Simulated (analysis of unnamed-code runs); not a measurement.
# Potential alignment for H_i in Al₂ZnS₄, charge +1

An H interstitial, placed at a bond centre next to S in Al₂ZnS₄ (Fd3̄m), in a supercell of 56 atoms by PBEsol in Quantum ESPRESSO. The plot shows how the electrostatic potential at each atom differs from that in the perfect host once the defect carries the charge +1, beside the potential of a point charge in the host's dielectric, repeated with the cell.

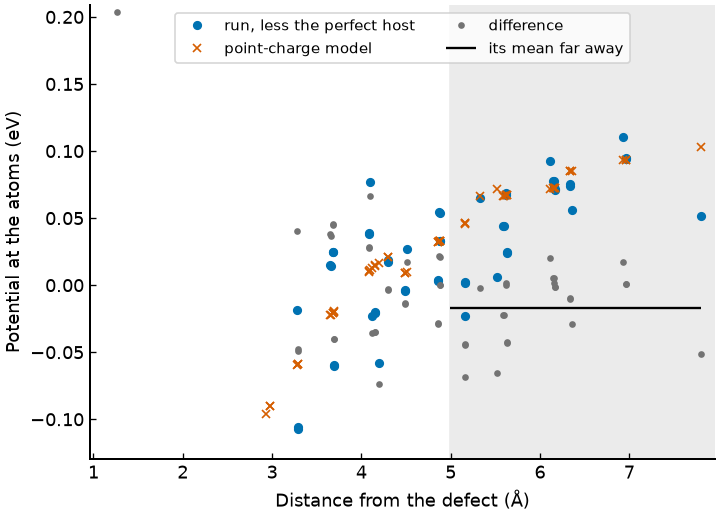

Near the defect the model needn't fit, since the charge is spread out and the atoms there have moved; far away the two should differ by a constant alone. The shaded range begins at 5.0 Å, the radius of the largest sphere that fits into the cell around the defect. Over the 24 atoms there the difference averages −0.017 eV, with a spread of 0.025 eV. The correction to the formation energy is the model's energy plus the charge times that shift: 0.19 + (+1) × (−0.02) = 0.17 eV. The marks of five atoms near the defect lie partly outside the plot.

Unless a measurement is named, the values are calculated.

Measured cost of this study's runs, whether or not they are used above (Al16Zn8HS32, 57 atoms), on shared hosts:

| program | run | level | charge | k-mesh | cutoff | hardware | wall time |
| --- | --- | --- | --- | --- | --- | --- | --- |
| unnamed code | relaxation of atoms | PBEsol | -1 | 1×1×1 | 420 eV | 2 threads of Intel Xeon Platinum 8259CL at 2.50GHz (Skylake/Cascade Lake) | 4.1 min |
| unnamed code | relaxation of atoms | PBEsol | +1 | 1×1×1 | 420 eV | 2 threads of Intel Xeon Platinum 8259CL at 2.50GHz (Skylake/Cascade Lake) | 2.5 min |
| unnamed code | relaxation of atoms | PBEsol, spin-polarised | 0 | 1×1×1 | 420 eV | 2 threads of Intel Xeon Platinum 8259CL at 2.50GHz (Skylake/Cascade Lake) | 12 min |
